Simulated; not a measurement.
# hypothetical EuZn2Bi2: which magnetic order is lowest, part 2 of 2

Does hypothetical EuZn2Bi2 prefer parallel or opposed moments?

Plane-wave spin-polarised DFT; first run at PBE with U = 6 eV on Eu f; each input names its own settings.

So far: The starting structure; A first, coarse relaxation; Relaxing the structure.

### Step 4. Run 1 (ferro +)

Level of this step: PBE with U = 6 eV on Eu f; plane-wave spin-polarised DFT, collinear, default PAW files, self-consistent single point.

The density is converged from the given moments; the state reached depends on that start.

All moments start parallel, the simplest order.

Input file input.yaml:

```yaml
crystal:
  lattice:
    - [4.7001146, 3.1e-07, 0.0]
    - [-2.35005756, 4.07041849, 0.0]
    - [0.0, 0.0, 7.74792788]
  atoms:
    - { symbol: Eu, position: [0.0, 0.0, 0.0], spin: 7.0 }
    - { symbol: Zn, position: [0.66666667, 0.33333333, 0.36358807] }
    - { symbol: Zn, position: [0.33333333, 0.66666667, 0.63641193] }
    - { symbol: Bi, position: [0.66666667, 0.33333333, 0.73677952] }
    - { symbol: Bi, position: [0.33333333, 0.66666667, 0.26322048] }
magnetization:
  spin_polarized: true
kpoints:
  mp_grid: { grid: [12, 12, 6] }
hamiltonian:
  xc: pbe
  hubbard: { sites: [{ species: Eu, l: f, u_eff: 6.0 }] }
scf:
  occupations: { method: fermi_dirac, width: 0.1 }
  lower_state_search: "off"
checkpoint:
  write: ground.run
  compress: false
  write_wavefunctions: false
  write_every: 100000
output:
  write_density: true
  write_potential: true
  elf: true
  volumetric_format: npy
```

Started as:

```console
dft run input.yaml --threads 2 --pin off --max-ram 5120MiB --backend cpu --events-out ev --progress --plain --runs-dir out
```

Numbers of over 12 decimals in the logs are rounded to 6 here.

Log:

```text
[...]
Crystal: 5 atoms, lattice volume = 148.229 Å³
Basis set: ecut = 420 eV, 2875 PW (Γ)
Bands: 47, of which v1, the nominal top of the filled ones, is band 36 counted from 1 (35 counted from 0)
Symmetry: 12 space group operations
[...]
k-points: 100 of 864
[...]
Starting moments: Σ|m| = 7 μB on 1 of 5 sites
[...]
SCF iter   1: F=—  HF=-40197.858701 eV  |F-HF|=—  |Δ(HF+E_count)|=         —  Δρ=1.70e-1 (↑1.70e-1 ↓1.28e-1)  dr2=6.14e0  dr2_m=2.97e1  M=7.103 μB ∫|m|=7.721 μB  β_m=1.00  ethr=3.10e-3  ⟨swp⟩=6.8  Hψ=40187  notcnv=0
[...]
SCF iter  19: F=-40199.042220 eV  HF=-40199.042220 eV  |F-HF|=1.94e-9  |Δ(HF+E_count)|=   4.46e-9  Δρ=8.22e-7 (↑6.76e-7 ↓8.22e-7)  dr2=8.33e-9  dr2_m=2.73e-10  M=6.998 μB ∫|m|=7.225 μB  ethr=8.43e-11  ⟨swp⟩=1.5  Hψ=27114  notcnv=0
SCF 1 converged in 19 iterations: F = -40199.042220 eV  dr2 = 8.33e-9
[...]
SCF converged after 19 iterations
an eigenvalue changed by more than its tolerance at an iteration that met the thresholds in force, so the SCF went on 1 time: the last check found none over its tolerance
Magnetization: 6.9975 μB (38.9988 up, 32.0012 down)
Absolute magnetization: 7.2269 μB (∫|ρ↑−ρ↓|, with the PAW one-centre terms)
[...]
Per-site moments (μB) at R_I (Å): [(6.961782, 1.400248), (-0.010455, 1.164421), (-0.010455, 1.164421), (-0.021087, 1.164421), (-0.021087, 1.164421)]
Free energy (F): -40199.042220 eV
[...]
Internal energy: -40199.023287 eV  (E = F + TS)
E sigma→0 (E₀):  -40199.032753 eV
Entropy (-TS):   -0.018934 eV (-3.787 meV/atom)
Fermi energy:    9.221025 eV
[...]
--- Band table (eV; the first three rows and the last of 200) ---
  k-point 0 ↑: bands = [... 32 lower, 6.7060, 6.7536, 7.9105, 7.9105, 8.3124, 8.9147, 9.5366, 9.5366, ... 7 higher]
  k-point 1 ↑: bands = [... 32 lower, 6.7062, 6.7537, 7.9825, 7.9825, 8.2189, 8.4447, 9.3479, 9.3479, ... 7 higher]
  k-point 2 ↑: bands = [... 32 lower, 6.7068, 6.7536, 7.5019, 8.1837, 8.1837, 8.3498, 8.9655, 8.9655, ... 7 higher]
  k-point 99 ↓: bands = [... 32 lower, 10.7757, 10.7757, 12.6747, 12.9685, 12.9685, 13.6041, 13.7738, 13.7738, ... 7 higher]
Occupation matrices written to <dir>
```

It took 1.9 min on 2 threads of Arm Neoverse V1, shared host; peak memory 1.3 GiB.

Site moment by atom:

```
atom  site moment (μB)
 Eu1              6.96
 Zn2             -0.01
 Zn3             -0.01
 Bi4             -0.02
 Bi5             -0.02
```

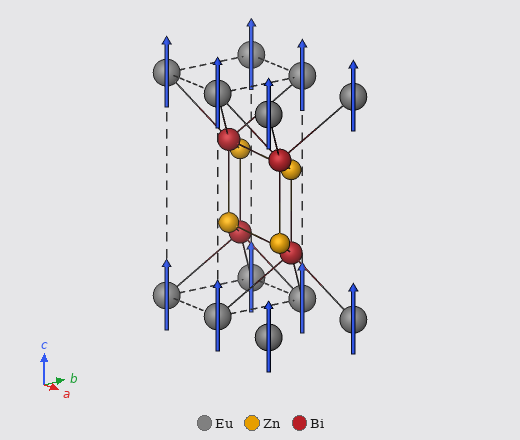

Site moment as arrows, the longest 6.96 μB. Up and down stand for the sign. Arrows give size and sign along the axis of quantisation, drawn up and down the page. Bonds to atoms that aren't drawn are left out. 2×1×1 cells are drawn. Some periodic images of atoms are drawn too.

The run ends ferromagnetic, with moments up to 6.96 μB.

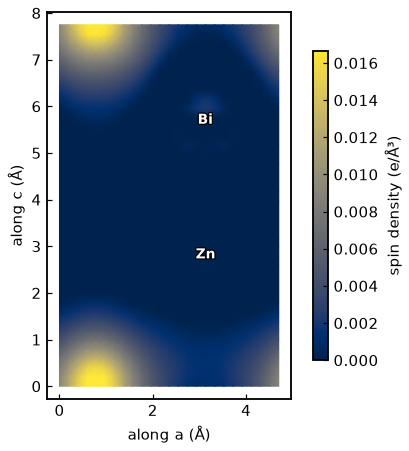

Spin density in the ac plane at fractional y = 0.333, with atoms of Zn and Bi within 0.2 Å of it.

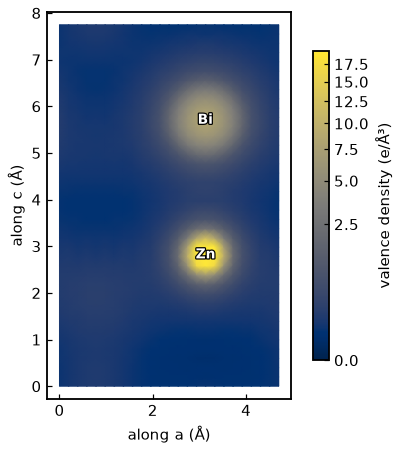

Valence density in the ac plane at fractional y = 0.333, with atoms of Zn and Bi within 0.2 Å of it. It is the smooth field of the valence electrons, not physical close to the nuclei. The colour scale is stretched toward low values.

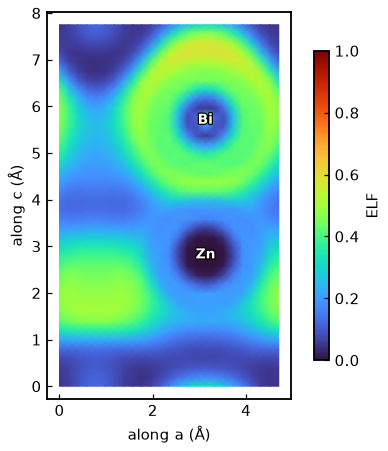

ELF in the ac plane at fractional y = 0.333, with atoms of Zn and Bi within 0.2 Å of it. It is the smooth field of the valence electrons, not physical close to the nuclei.

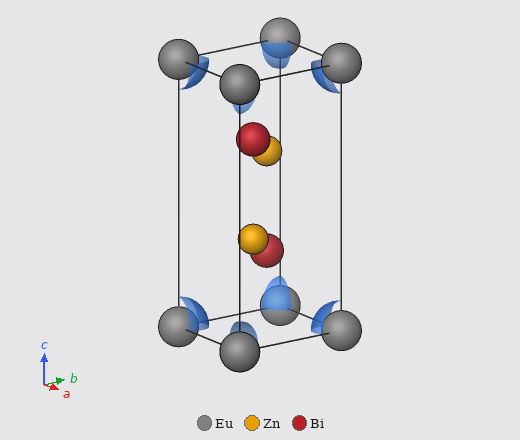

Surface of ELF = 0.72.

### Step 5. Run 2 (antiferro q=(0,1/2,0) +−)

Wavevectors q are in fractions of the reciprocal vectors of the first cell as typed.

Opposed moments come next; the k mesh has the same density, so that energies compare.

This order needs a doubled cell of 10 atoms.

input.yaml, the sections that differ from step 4:

```yaml
crystal:
  lattice:
    - [4.7001146, 3.1e-07, 0.0]
    - [-4.70011512, 8.14083698, 0.0]
    - [0.0, 0.0, 7.74792788]
  atoms:
    - { symbol: Eu, position: [0.0, 0.0, 0.0], spin: 7.0 }
    - { symbol: Eu, position: [0.0, 0.5, 0.0], spin: -7.0 }
    - { symbol: Zn, position: [0.66666667, 0.166666665, 0.36358807] }
    - { symbol: Zn, position: [0.66666667, 0.666666665, 0.36358807] }
    - { symbol: Zn, position: [0.33333333, 0.333333335, 0.63641193] }
    - { symbol: Zn, position: [0.33333333, 0.833333335, 0.63641193] }
    - { symbol: Bi, position: [0.66666667, 0.166666665, 0.73677952] }
    - { symbol: Bi, position: [0.66666667, 0.666666665, 0.73677952] }
    - { symbol: Bi, position: [0.33333333, 0.333333335, 0.26322048] }
    - { symbol: Bi, position: [0.33333333, 0.833333335, 0.26322048] }
kpoints:
  mp_grid: { grid: [12, 6, 6] }
# magnetization, hamiltonian, scf, checkpoint: as in step 4
# output: removed
```

Log:

```text
[...]
Crystal: 10 atoms, lattice volume = 296.458 Å³
Basis set: ecut = 420 eV, 5777 PW (Γ)
Bands: 94, of which v1, the nominal top of the filled ones, is band 71 counted from 1 (70 counted from 0)
Symmetry: 4 space group operations
[...]
k-points: 134 of 432
[...]
Starting moments: Σ|m| = 14 μB on 2 of 10 sites
Starting magnetic order: antiferromagnet; a translation exchanges its spin sublattices: spin-degenerate at every k-point
[...]
SCF iter   1: F=—  HF=-80395.838309 eV  |F-HF|=—  |Δ(HF+E_count)|=         —  Δρ=1.50e-1 (↑1.50e-1 ↓1.50e-1)  dr2=1.25e1  dr2_m=5.95e1  M=0.000 μB ∫|m|=15.290 μB  β_m=1.00  ethr=3.10e-3  ⟨swp⟩=6.5  Hψ=55353  notcnv=0  defer=16
[...]
SCF iter  19: F=-80398.087707 eV  HF=-80398.087707 eV  |F-HF|=4.45e-9  |Δ(HF+E_count)|=   9.95e-9  Δρ=7.83e-7 (↑7.83e-7 ↓7.83e-7)  dr2=1.72e-8  dr2_m=6.75e-10  M=0.000 μB ∫|m|=14.412 μB  ethr=7.04e-11  ⟨swp⟩=3.0  Hψ=28888  notcnv=0
SCF 1 converged in 19 iterations: F = -80398.087707 eV  dr2 = 1.72e-8
[...]
SCF converged after 19 iterations
Magnetization: 0.0000 μB (71.0000 up, 71.0000 down)
Absolute magnetization: 14.4144 μB (∫|ρ↑−ρ↓|, with the PAW one-centre terms)
[...]
Per-site moments (μB) at R_I (Å): [(6.971125, 1.400248), (-6.971125, 1.400248), (0.00293059, 1.164421), (-0.00293059, 1.164421), (-0.00293059, 1.164421), (0.00293059, 1.164421), (-0.00118987, 1.164421), (0.00118987, 1.164421), (0.00118987, 1.164421), (-0.00118987, 1.164421)]
Free energy (F): -80398.087707 eV
[...]
Internal energy: -80398.050149 eV  (E = F + TS)
E sigma→0 (E₀):  -80398.068928 eV
Entropy (-TS):   -0.037558 eV (-3.756 meV/atom)
Fermi energy:    9.225725 eV
[...]
Occupation matrices written to <dir>
```

It took 3.8 min on 2 threads; peak memory 4.4 GiB; 7.6 min of CPU time.

Site moment by atom:

```
atom  site moment (μB)
 Eu1              6.97
 Eu2             -6.97
 Zn3              0.00
 Zn4              0.00
 Zn5              0.00
 Zn6              0.00
 Bi7              0.00
 Bi8              0.00
 Bi9              0.00
Bi10              0.00
```

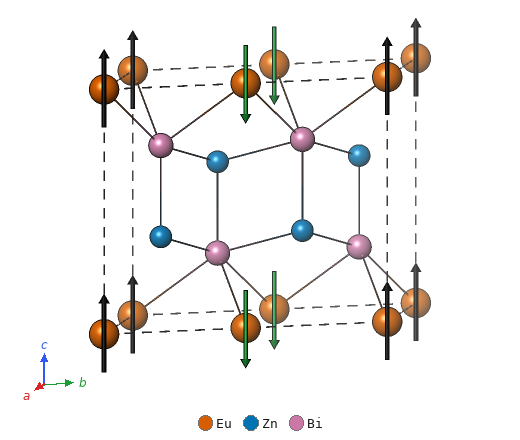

Site moment as arrows, the longest 6.97 μB. Up and down stand for the sign. Arrows give size and sign along the axis of quantisation, drawn up and down the page. The two directions have two colours. Bonds to atoms that aren't drawn are left out. Some periodic images of atoms are drawn too.

The run ends antiferromagnetic, with moments up to 6.97 μB, 0.327 meV an atom below the first run in free energy.

### Step 6. The states side by side

Lowest of the starts tried; no proof of the ground state. Ranking, by row:

```
             typed order        final state  order kept  energy over the lowest (meV an atom)  energy (meV a magnetic atom)  largest moment (μB)  net moment (μB a cell)  atoms
antiferro q=(0,1/2,0) +-  antiferromagnetic         yes                                     0                             0                6.971                       0     10
                 ferro +      ferromagnetic         yes                                 0.327                         1.633                6.962                   6.998      5
```

### Step 7. Summary of results

```
lowest state found                : antiferromagnetic (typed antiferro q=(0,1/2,0) +−)
largest site moment in that state : 6.97 μB
net moment a cell in that state   : 0 μB
next state                        : ferromagnetic, 1.63 meV a magnetic atom higher
```

In words: Of the runs that finished, the antiferromagnetic state from the start «antiferro q=(0,1/2,0) +−» lies lowest, with moments up to 6.97 μB, 1.6 meV a magnetic atom below the next, a ferromagnetic state. The two lowest states lie so close that the mesh, the functional or spin–orbit coupling could swap them. The moments on Eu change by no more than 1 % between the orders, so they keep their size. Over both relaxations the volume changed by +18.8 %. The shortest Eu–Eu distance went from 4.44 to 4.70 Å.

What this leaves open: Only free energies at a smearing of 0.1 eV are compared; with states at the Fermi level the differences shift at zero width. Only the starts of this study were tried, which is no proof of the ground state: further patterns and wavevectors are not in the ranking. The program's own search for lower states was off in the run that this rests on. The 4f shell is half filled, so it carries no orbital moment to first order.

[Logs and program files are shortened in this print: banners, set-up blocks, solver, clock and traceback lines can be left out without a mark of their own.]

[Logs are printed without paths, hosts, clocks, repeated set-up lines and the standing remarks that a program may print on its own settings, such as how far it seeks lower states.]

[Hosts, paths, dates, database ids (printed as entryN), source tags and the programs' standing remarks are cut or masked in the printed files.]

[Where a cell is said to come from a database of computed structures, the database is the Materials Project.]
